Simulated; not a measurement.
# Nb2O5: the cell at several levels of theory

How does the equilibrium cell of Nb2O5 (database structure) depend on the functional? It is relaxed with PBE and r2SCAN.

The runs shown are made with an electronic-structure code. PAW datasets, plane waves, zero pressure. Spin-unpolarised throughout; all numbers are computed.

## Step 1: The cell

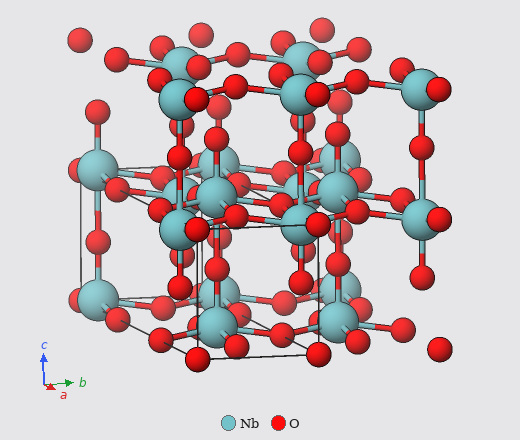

The cell seen slightly off an axis (niobium teal, oxygen red). 1×2×2 conventional cells are drawn.

The structure in full:

```cif
data_structure
_symmetry_space_group_name_H-M 'C2/m'
_symmetry_Int_Tables_number 12
_cell_length_a 13.0075
_cell_length_b 3.8588
_cell_length_c 4.0186
_cell_angle_alpha 90.000
_cell_angle_beta 90.839
_cell_angle_gamma 90.000
_cell_volume 201.69
loop_
_atom_site_label
_atom_site_type_symbol
_atom_site_symmetry_multiplicity
_atom_site_Wyckoff_symbol
_atom_site_fract_x
_atom_site_fract_y
_atom_site_fract_z
_atom_site_occupancy
Nb1 Nb 4 i 0.35348 0.50000 0.93194 1
O1 O 4 i 0.35096 0.50000 0.48437 1
O2 O 2 a 0.00000 0.00000 0.00000 1
O3 O 4 i 0.18510 0.50000 0.00543 1
```

## Step 2: Relaxation with PBE

Contents of input.yaml:

```yaml
crystal:
  lattice:
    - [6.50374274, -1.9294121456, 0.0]
    - [6.50374274, 1.9294121456, 0.0]
    - [-0.0588419204, 0.0, 4.0181868313]
  atoms:
    - { symbol: Nb, position: [0.85347898, 0.85347898, 0.93193928] }
    - { symbol: Nb, position: [0.14652102, 0.14652102, 0.06806072] }
    - { symbol: O, position: [0.850962, 0.850962, 0.48437345] }
    - { symbol: O, position: [0.149038, 0.149038, 0.51562655] }
    - { symbol: O, position: [0.0, 0.0, 0.0] }
    - { symbol: O, position: [0.68510162, 0.68510162, 0.00543203] }
    - { symbol: O, position: [0.31489838, 0.31489838, 0.99456797] }
kpoints:
  mp_grid: { grid: [6, 6, 6] }
hamiltonian:
  xc: pbe
scf:
  occupations: { method: fermi_dirac, width: 0.02 }
relax:
  f_tol: 0.005
  cell: {}
output:
  write_density: true
  write_potential: true
  elf: true
  volumetric_format: npy
```

On the command line:

```console
dft run input.yaml --threads 4 --pin off --max-ram 5529MiB --backend cpu --events-out ev --progress --plain --runs-dir out
```

The program printed:

```text
Warning: RAYON_NUM_THREADS=4 ignored (pool sized by the plan → 4); use --threads N
Engine: dft, aarch64-unknown-linux-gnu
Pseudopotentials: kind: paw
Pseudopotential: Nb, paw, valence charge 13, recommended cutoff 420 eV (normal), Nb.paw
Pseudopotential: O, paw, valence charge 6, recommended cutoff 420 eV (normal), O.paw
Functional definition: PBE
  parameter kappa = 0.804
  parameter beta = 0.06672455060314922
  exchange = pbe_x(kappa = kappa, mu = beta*pi^2/3)
  correlation = pbe_c(beta = beta)
Crystal: 7 atoms, lattice volume = 100.844 Å³
Basis set: ecut = 420 eV, 1981 PW (Γ), exchange–correlation on 96×96×54 points (8 copies of the dense FFT grid, shifted against one another)
Bands: 35, of which v1, the nominal top of the filled ones, is band 28 counted from 1 (27 counted from 0)
Symmetry: 4 space group operations
Space group: C2/m (ITA 12), of the structure as read, at distance tolerance 4.7e-5 Å
k-points: 68 of 216
Non-local potential: Nb, projectors of the file, l = 0: 3, l = 1: 2, l = 2: 2, l = 3: 1
Non-local potential: O, projectors of the file, l = 0: 2, l = 1: 2, l = 2: 1
PAW form: soft (Blöchl's): semilocal exchange-correlation on the pseudo side does not see the compensation charge
PAW one-centre angular grid: Nb, 590 points (default); XC on 64 Gauss nodes
PAW one-centre angular grid: O, 110 points (default); XC on 64 Gauss nodes
Initial density: superposition of atomic densities (neutral atoms: chi_scale 0, normalization atom), corrected by the library's trained network
Initial wavefunctions: pseudopotential atomic-orbital guess
Functional: x = pbe(κ = 0.804, μ = 0.2195149727645171), c = pbe(β = 0.06672455060314922)
SCF iter   1: F=—  HF=-11948.020641 eV  |F-HF|=—  |Δ(HF+E_count)|=         —  Δρ=4.06e-3  dr2=1.25e-2  ethr=1.77e-3  ⟨swp⟩=6.3  Hψ=9568  notcnv=0
preconditioner: auto → Resta (q_TF=auto, 2.474 Å⁻¹)  ε∞=6.0  [insulator: Δε(μ)=2.171 eV  Ē_g=10.473 eV  σ=0.020 eV  W_gap=1.00  n_scr=28 (ndim 8)  ℏωp=23.4 eV  f_vac=0.167  D(μ)=0.00/eV (n_scr^D=0)  ε∞_Penn≈6.0]
SCF iter   2: F=—  HF=-11948.020971 eV  |F-HF|=—  |Δ(HF+E_count)|=   3.30e-4  Δρ=2.07e-3  dr2=2.58e-3  ethr=2.24e-5  ⟨swp⟩=2.1  Hψ=4552  notcnv=0  defer=88
SCF iter   3: F=—  HF=-11948.021178 eV  |F-HF|=—  |Δ(HF+E_count)|=   2.07e-4  Δρ=1.01e-3  dr2=5.46e-4  ethr=4.60e-6  ⟨swp⟩=2.0  Hψ=3517  notcnv=0  defer=88
SCF iter   4: F=—  HF=-11948.021520 eV  |F-HF|=—  |Δ(HF+E_count)|=   3.42e-4  Δρ=4.30e-4  dr2=1.43e-4  ethr=9.75e-7  ⟨swp⟩=2.8  Hψ=3905  notcnv=0  defer=88
SCF iter   5: F=—  HF=-11948.021580 eV  |F-HF|=—  |Δ(HF+E_count)|=   5.98e-5  Δρ=1.29e-4  dr2=1.41e-5  ethr=2.55e-7  ⟨swp⟩=2.1  Hψ=3448  notcnv=0  defer=88
SCF iter   6: F=—  HF=-11948.021321 eV  |F-HF|=—  |Δ(HF+E_count)|=   2.58e-4  Δρ=3.61e-5  dr2=1.39e-6  ethr=2.51e-8  ⟨swp⟩=2.1  Hψ=3961  notcnv=0  defer=88
SCF iter   7: F=—  HF=-11948.021323 eV  |F-HF|=—  |Δ(HF+E_count)|=   1.85e-6  Δρ=2.35e-5  dr2=4.86e-7  ethr=2.48e-9  ⟨swp⟩=2.0  Hψ=3648  notcnv=0  defer=88
SCF iter   8: F=-11948.021323 eV  HF=-11948.021323 eV  |F-HF|=2.86e-8  |Δ(HF+E_count)|=   6.81e-8  Δρ=7.10e-6  dr2=5.19e-8  ethr=1.79e-10  ⟨swp⟩=7.0  Hψ=15619  notcnv=0
SCF 1 converged in 8 iterations: F = -11948.021323 eV  dr2 = 5.19e-8
relax step   1: F+E_penalty+E_count = -11948.02132334 eV  Δ(F+E_penalty+E_count) = +0.000e0 eV  max|allowed force component| = 5.248e-1 eV/Å  Δτ_max = 0.0000 Å  P = -2.120 GPa  Ω = 100.844 Å³  (8 SCF iters, dr2 threshold 1.00e-7 eV, accepted)
Crystal: 7 atoms, lattice volume = 100.138 Å³
Basis set: ecut = 420 eV, 1971 PW (Γ), exchange–correlation on 96×96×54 points (8 copies of the dense FFT grid, shifted against one another)
Initial density: handed on by an earlier stage of this run
Initial wavefunctions: those handed on with the density
iter 1 solved again at ethr=1.87e-5 eV; its pass at ethr=3.10e-3 eV (dr2=1.05e-2 eV) is discarded
SCF iter   1: F=—  HF=-11948.039661 eV  |F-HF|=—  |Δ(HF+E_count)|=         —  Δρ=4.22e-3  dr2=9.97e-3  ethr=1.87e-5  ⟨swp⟩=2.6  Hψ=13054  notcnv=0
preconditioner: auto → Resta (q_TF=auto, 2.476 Å⁻¹)  ε∞=5.9  [insulator: Δε(μ)=2.252 eV  Ē_g=10.569 eV  σ=0.020 eV  W_gap=1.00  n_scr=26 (ndim 8)  ℏωp=23.5 eV  f_vac=0.165  D(μ)=0.00/eV (n_scr^D=0)  ε∞_Penn≈5.9]
SCF iter   2: F=—  HF=-11948.038388 eV  |F-HF|=—  |Δ(HF+E_count)|=   1.27e-3  Δρ=2.17e-3  dr2=2.54e-3  ethr=1.78e-5  ⟨swp⟩=2.2  Hψ=3716  notcnv=0
SCF iter   3: F=—  HF=-11948.038141 eV  |F-HF|=—  |Δ(HF+E_count)|=   2.47e-4  Δρ=1.14e-3  dr2=8.68e-4  ethr=4.53e-6  ⟨swp⟩=2.0  Hψ=3629  notcnv=0
SCF iter   4: F=—  HF=-11948.038063 eV  |F-HF|=—  |Δ(HF+E_count)|=   7.81e-5  Δρ=2.04e-4  dr2=4.54e-5  ethr=1.55e-6  ⟨swp⟩=3.0  Hψ=4191  notcnv=0
SCF iter   5: F=—  HF=-11948.037567 eV  |F-HF|=—  |Δ(HF+E_count)|=   4.96e-4  Δρ=1.45e-4  dr2=1.82e-5  ethr=8.11e-8  ⟨swp⟩=2.0  Hψ=3723  notcnv=0
SCF iter   6: F=—  HF=-11948.037568 eV  |F-HF|=—  |Δ(HF+E_count)|=   7.03e-7  Δρ=5.08e-5  dr2=2.73e-6  ethr=3.26e-8  ⟨swp⟩=2.1  Hψ=2804  notcnv=0
SCF iter   7: F=—  HF=-11948.037569 eV  |F-HF|=—  |Δ(HF+E_count)|=   1.24e-6  Δρ=3.17e-5  dr2=1.05e-6  ethr=1.25e-9  ⟨swp⟩=9.3  Hψ=16297  notcnv=0
SCF iter   8: F=-11948.037569 eV  HF=-11948.037569 eV  |F-HF|=4.92e-8  |Δ(HF+E_count)|=   5.70e-8  Δρ=5.32e-6  dr2=4.18e-8  ethr=1.25e-9  ⟨swp⟩=9.0  Hψ=15604  notcnv=0
SCF 2 converged in 8 iterations: F = -11948.037569 eV  dr2 = 4.18e-8
relax step   2: F+E_penalty+E_count = -11948.03756884 eV  Δ(F+E_penalty+E_count) = -1.625e-2 eV  max|allowed force component| = 1.463e-1 eV/Å  Δτ_max = 0.0307 Å  P = +0.012 GPa  Ω = 100.138 Å³  energy of the carried Pulay correction = +2.558e-3 eV  (8 SCF iters, dr2 threshold 7.00e-7 eV, accepted)
Crystal: 7 atoms, lattice volume = 100.215 Å³
Basis set: ecut = 420 eV, 1975 PW (Γ), exchange–correlation on 96×96×54 points (8 copies of the dense FFT grid, shifted against one another)
iter 1 solved again at ethr=3.46e-7 eV; its pass at ethr=3.10e-3 eV (dr2=1.94e-4 eV) is discarded
SCF iter   1: F=—  HF=-11948.038804 eV  |F-HF|=—  |Δ(HF+E_count)|=         —  Δρ=5.07e-4  dr2=2.07e-4  ethr=3.46e-7  ⟨swp⟩=2.2  Hψ=11970  notcnv=0
preconditioner: auto → Resta (q_TF=auto, 2.476 Å⁻¹)  ε∞=5.9  [insulator: Δε(μ)=2.278 eV  Ē_g=10.580 eV  σ=0.020 eV  W_gap=1.00  n_scr=26 (ndim 8)  ℏωp=23.5 eV  f_vac=0.167  D(μ)=0.00/eV (n_scr^D=0)  ε∞_Penn≈5.9]
SCF iter   2: F=—  HF=-11948.038277 eV  |F-HF|=—  |Δ(HF+E_count)|=   5.26e-4  Δρ=2.68e-4  dr2=3.56e-5  ethr=3.46e-7  ⟨swp⟩=2.0  Hψ=3449  notcnv=0
SCF iter   3: F=—  HF=-11948.038273 eV  |F-HF|=—  |Δ(HF+E_count)|=   4.32e-6  Δρ=1.23e-4  dr2=1.04e-5  ethr=6.35e-8  ⟨swp⟩=2.0  Hψ=3540  notcnv=0
SCF iter   4: F=-11948.038272 eV  HF=-11948.038272 eV  |F-HF|=8.21e-8  |Δ(HF+E_count)|=   8.38e-7  Δρ=3.06e-5  dr2=6.24e-7  ethr=1.25e-9  ⟨swp⟩=7.4  Hψ=17513  notcnv=0
SCF 3 converged in 4 iterations: F = -11948.038272 eV  dr2 = 6.24e-7
relax step   3: F+E_penalty+E_count = -11948.03827219 eV  Δ(F+E_penalty+E_count) = -7.033e-4 eV  max|allowed force component| = 9.311e-2 eV/Å  Δτ_max = 0.0029 Å  P = +0.033 GPa  Ω = 100.215 Å³  energy of the carried Pulay correction = +2.280e-3 eV  (4 SCF iters, dr2 threshold 7.00e-7 eV, accepted)
[... 10 lines left out ...]
relax step   4: F+E_penalty+E_count = -11948.03869521 eV  Δ(F+E_penalty+E_count) = -4.230e-4 eV  max|allowed force component| = 2.361e-2 eV/Å  Δτ_max = 0.0067 Å  P = +0.020 GPa  Ω = 100.366 Å³  energy of the carried Pulay correction = +1.729e-3 eV  (6 SCF iters, dr2 threshold 5.42e-7 eV, accepted)
[... 12 lines left out ...]
relax step   5: F+E_penalty+E_count = -11948.03885963 eV  Δ(F+E_penalty+E_count) = -1.644e-4 eV  max|allowed force component| = 4.501e-3 eV/Å  Δτ_max = 0.0069 Å  P = +0.047 GPa  Ω = 100.405 Å³  energy of the carried Pulay correction = +1.590e-3 eV  (7 SCF iters, dr2 threshold 4.00e-8 eV, accepted)
[... 10 lines left out ...]
relax step   6: F+E_penalty+E_count = -11948.03873486 eV  Δ(F+E_penalty+E_count) = +1.248e-4 eV  max|allowed force component| = 2.084e-3 eV/Å  Δτ_max = 0.0009 Å  P = -0.001 GPa  Ω = 100.442 Å³  energy of the carried Pulay correction = +1.454e-3 eV  (5 SCF iters, dr2 threshold 1.28e-8 eV, accepted)
Initial wavefunctions: pseudopotential atomic-orbital guess (no wavefunctions were taken with the density)
iter 1 solved again at ethr=4.15e-8 eV; its pass at ethr=3.10e-3 eV (dr2=2.33e-5 eV) is discarded
SCF iter   1: F=—  HF=-11948.037664 eV  |F-HF|=—  |Δ(HF+E_count)|=         —  Δρ=4.88e-5  dr2=3.07e-7  ethr=4.15e-8  ⟨swp⟩=4.1  Hψ=17385  notcnv=0
preconditioner: auto → Resta (q_TF=auto, 2.475 Å⁻¹)  ε∞=5.9  [insulator: Δε(μ)=2.341 eV  Ē_g=10.599 eV  σ=0.020 eV  W_gap=1.00  n_scr=28 (ndim 8)  ℏωp=23.4 eV  f_vac=0.167  D(μ)=0.00/eV (n_scr^D=0)  ε∞_Penn≈5.9]
SCF iter   2: F=—  HF=-11948.037237 eV  |F-HF|=—  |Δ(HF+E_count)|=   4.27e-4  Δρ=2.53e-5  dr2=9.63e-8  ethr=5.48e-10  ⟨swp⟩=3.1  Hψ=4619  notcnv=0
SCF iter   3: F=—  HF=-11948.037239 eV  |F-HF|=—  |Δ(HF+E_count)|=   1.90e-6  Δρ=9.86e-6  dr2=3.90e-8  ethr=1.72e-10  ⟨swp⟩=2.0  Hψ=3545  notcnv=0
SCF iter   4: F=—  HF=-11948.037240 eV  |F-HF|=—  |Δ(HF+E_count)|=   1.63e-7  Δρ=2.34e-6  dr2=3.26e-9  ethr=6.97e-11  ⟨swp⟩=2.0  Hψ=3539  notcnv=0
SCF iter   5: F=—  HF=-11948.037240 eV  |F-HF|=—  |Δ(HF+E_count)|=   6.40e-9  Δρ=8.71e-7  dr2=4.67e-10  ethr=5.82e-12  ⟨swp⟩=2.0  Hψ=3540  notcnv=0
SCF iter   6: F=—  HF=-11948.037240 eV  |F-HF|=—  |Δ(HF+E_count)|=  1.06e-10  Δρ=3.39e-7  dr2=1.46e-10  ethr=1.00e-12  ⟨swp⟩=2.1  Hψ=3481  notcnv=0
SCF iter   7: F=-11948.037240 eV  HF=-11948.037240 eV  |F-HF|=1.09e-11  |Δ(HF+E_count)|=  4.00e-11  Δρ=1.44e-7  dr2=3.64e-11  ethr=1.00e-12  ⟨swp⟩=6.0  Hψ=10614  notcnv=0
SCF 7 converged in 7 iterations: F = -11948.037240 eV  dr2 = 3.64e-11
relax step   7: F+E_penalty+E_count = -11948.03723955 eV  Δ(F+E_penalty+E_count) = +1.495e-3 eV  max|allowed force component| = 2.061e-3 eV/Å  Δτ_max = 0.0000 Å  P = -0.028 GPa  Ω = 100.442 Å³  stress off target by 4.30e-2 GPa  SCF on the basis re-selected at this cell (its energy is not comparable with the rows above)  (7 SCF iters)
basis re-selected at this cell: Δ(F+E_penalty+E_count) = +1.495e-3 eV, ΔP = -0.027 GPa vs the last step (what re-selecting the basis moved, of the pressure what is left beyond the Pulay correction that the steps carried, after the strain that the cell walked since its last selection, with what the two solves' SCF thresholds leave and, on support functions, any second-order correction that the steps lacked; it is no measure of the basis error at this ecutwfc). This SCF's stress stands 4.30e-2 GPa from its target on what of the cell is left free (relax.cell.stress_tol is 5.00e-2 GPa) and its largest allowed force component is 2.06e-3 eV/Å (relax.f_tol is 5.00e-3 eV/Å): within both
SCF converged after 7 iterations
Free energy (F): -11948.037240 eV
Harris-Foulkes:  -11948.037240 eV  (|F-HF|=1.09e-11)
Internal energy: -11948.037240 eV  (E = F + TS)
E sigma→0 (E₀):  -11948.037240 eV
Fermi energy:    7.198143 eV
--- Per-component energies (eV) ---
  E_band       = -496.834320
  E_kinetic    = 1659.317015
  E_local      = -4760.873152  (includes V_loc(G=0)·N_el)
  E_nonlocal   = 469.386675
  E_hartree    = 1709.300989
  E_xc         = -718.269218
  E_vxc        = -893.841038  (∫ρ·V_xc dr)
  E_paw        = -6933.737996  (= ΣΔE_a)
  E_vpaw       = -389.438146  (= ΣTr[D̂ρ^β])
  E_aug_tail   = 0.012225  (compensation charges beyond the density's cutoff)
  E_ewald      = -3373.173776
  E_smearing   = -0.000000  (= −TS)
  E_closure    = -0.000000  (closes the sum)
  Σ components = -11948.037240   (vs F -11948.037240, Δ=0.00e0)
--- Forces (eV/Å), atoms counted from 1 ---
  atom   1  Nb     0.00073855    -0.00000000    -0.00036832
  atom   2  Nb    -0.00073855     0.00000000     0.00036832
  atom   3  O      0.00206092    -0.00000000    -0.00079656
  atom   4  O     -0.00206092     0.00000000     0.00079656
  atom   5  O     -0.00000000     0.00000000    -0.00000000
  atom   6  O      0.00008859     0.00000000    -0.00034602
  atom   7  O     -0.00008859    -0.00000000     0.00034602
  max |Σ_I F_I| component: 0.00e0 eV/Å
--- Stress (GPa, compression-positive) ---
       -0.042374       0.000000       0.005369
        0.000000      -0.041789      -0.000000
        0.005369      -0.000000       0.001116
  P = ⅓ Tr σ = -0.0277 GPa (-0.277 kbar)
--- Band table (eV; the first three rows and the last of 68) ---
  k-point 0: bands = ["-48.7120", "-48.6911", "-25.0730", "-24.9153", "-24.9036", "-24.8304", "-24.7643", "-24.7634", "-11.6457", "-11.0655", "-10.4097", "-10.3254", "-10.2784", "1.5664", "1.6271", "1.7014", "3.2669", "3.2851", "3.7710", "4.0268", "4.1049", "4.3306", "4.5770", "4.6086", "4.8067", "4.9669", "5.1179", "5.2653", "8.5818", "8.9682", "9.2333", "10.4429", "10.6206", "11.2459", "11.5136"]
  k-point 1: bands = ["-48.7116", "-48.6907", "-25.0718", "-24.9441", "-24.9308", "-24.8293", "-24.7634", "-24.7630", "-11.6208", "-11.0577", "-10.3927", "-10.1339", "-10.0503", "1.5395", "1.6117", "1.6650", "2.6748", "3.1730", "3.2764", "3.7216", "3.9312", "4.1044", "4.4132", "4.5739", "4.7379", "4.7705", "4.8316", "5.2514", "8.9378", "9.4119", "9.6894", "10.6484", "10.7494", "11.2634", "11.8995"]
  k-point 2: bands = ["-48.7107", "-48.6899", "-25.0699", "-25.0007", "-24.9843", "-24.8271", "-24.7620", "-24.7615", "-11.5828", "-11.0457", "-10.3835", "-9.6695", "-9.5504", "1.2706", "1.5771", "1.5907", "1.9165", "2.0405", "2.4493", "3.1942", "3.5489", "3.9960", "4.0947", "4.2083", "4.4356", "4.8089", "4.8766", "5.6672", "9.4479", "10.2396", "10.5362", "11.1460", "11.2183", "11.3489", "12.6197"]
  k-point 67: bands = ["-48.7083", "-48.6914", "-25.0348", "-25.0265", "-24.9428", "-24.8708", "-24.8301", "-24.7564", "-11.4353", "-11.0741", "-10.4718", "-9.3899", "-9.2881", "0.7069", "1.0823", "1.2161", "1.4207", "2.2601", "2.5950", "3.1046", "3.5431", "3.6417", "3.7810", "4.4481", "4.5602", "4.6452", "5.0286", "5.9016", "9.3907", "10.6183", "10.7920", "11.1968", "11.3140", "11.7047", "11.7336"]
--- Relaxed structure (6 steps of the walk, 6 accepted, 1 SCFs on fresh bases) ---
  F+E_penalty+E_count = -11948.03723955 eV   max|allowed force component| = 2.061e-3 eV/Å   (the final SCF, on the basis selected at the relaxed cell)
  cell:  # Å, volume = 100.4421 Å³
    - [6.4879291858058625, -1.9225506786985382, 0.010502908644961013]
    - [6.4879291858058625, 1.9225506786985382, 0.010502908644961013]
    - [-0.052209870082360624, 0.0, 4.026174234565186]
  atoms:
    - { symbol: Nb, position: [0.853844571185099, 0.853844571185099, 0.9327668405130838] }
    - { symbol: Nb, position: [0.14615542881490104, 0.14615542881490104, 0.06723315948691631] }
    - { symbol: O, position: [0.8522374307008391, 0.8522374307008391, 0.4910422892397042] }
    - { symbol: O, position: [0.14776256929916082, 0.14776256929916082, 0.5089577107602957] }
    - { symbol: O, position: [3.565261099398506e-20, 3.565261099398506e-20, -1.5418499053781048e-20] }
    - { symbol: O, position: [0.6846275395396623, 0.6846275395396623, 0.0038140375827298376] }
    - { symbol: O, position: [0.31537246046033796, 0.31537246046033796, 0.9961859624172701] }
```

Run time: 30 s. Hardware: 4 threads of Arm Neoverse V1, shared host; peak memory 0.55 GiB.

The path of the relaxation:

```csv
step,energy change (meV/atom),largest force (eV/Å),pressure (GPa),volume (Å³/atom)
1,0.0,0.5248,-2.12,14.406
2,-2.3,0.1463,0.01,14.305
3,-2.4,0.0931,0.03,14.316
4,-2.5,0.0236,0.02,14.338
5,-2.5,0.0045,0.05,14.344
6,-2.5,0.0021,0.00,14.349
7,-2.3,0.0021,-0.03,14.349
```

Step 7 solves the same cell on a plane-wave basis chosen anew, so the energy can jump there without a move.

The table lists every geometry solved, with passes on a fresh basis, whose energies don't compare exactly with the rows above.

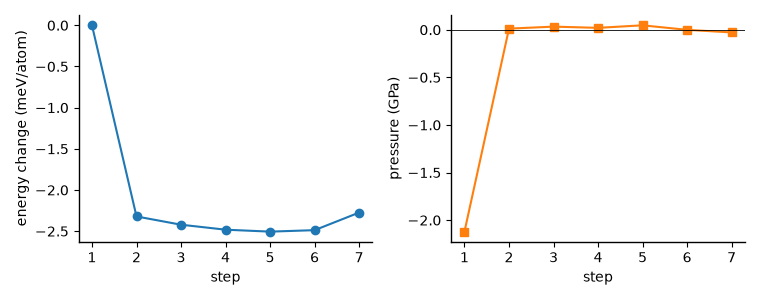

How energy and pressure fell into place.

|  | before | after | change |
| --- | --- | --- | --- |
| a (Å) | 13.007 | 12.976 | -0.24 % |
| b (Å) | 3.859 | 3.845 | -0.36 % |
| c (Å) | 4.019 | 4.027 | +0.20 % |
| β (°) | 90.839 | 90.650 | -0.21 % |
| volume (Å³/atom) | 14.406 | 14.349 | -0.40 % |
| shortest distance (Å) | 1.798 | 1.778 | -1.11 % |
| space group | C2/m | C2/m | same |

The maps below are laid out on this run's own conventional cell (a, b, c = 12.976, 3.845, 4.027 Å).

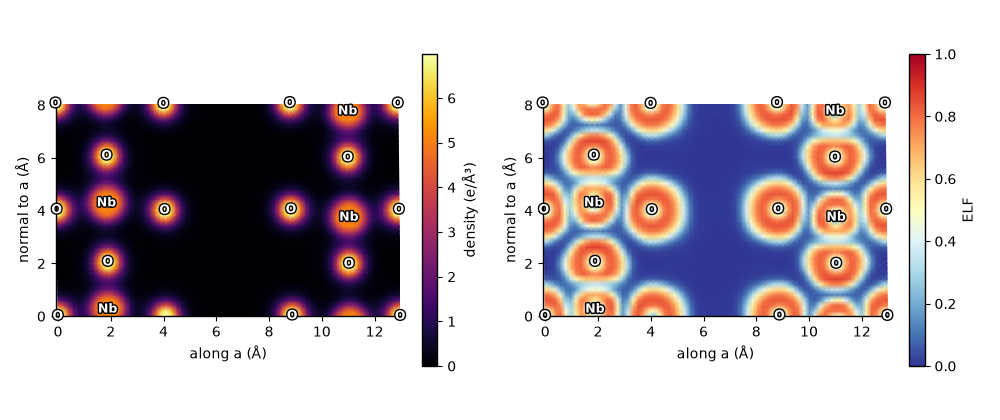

Density (left) and ELF (right) in a lattice plane of the grid's cell (edges 12.98 and 4.03 Å, at 0.000 of the third edge), which holds Nb and O. Only atoms in the plane are labelled; the density scale stops at 6.99 e/Å³. Both are smooth fields of the valence electrons: close to the nuclei they are not physical.

Outside the cores ELF peaks at 0.87 in the shell around O, 0.6 Å from O; 0.84 beside O, off the lines to its neighbours, 0.6 Å from O.

(Continued in part 2 of 2.)
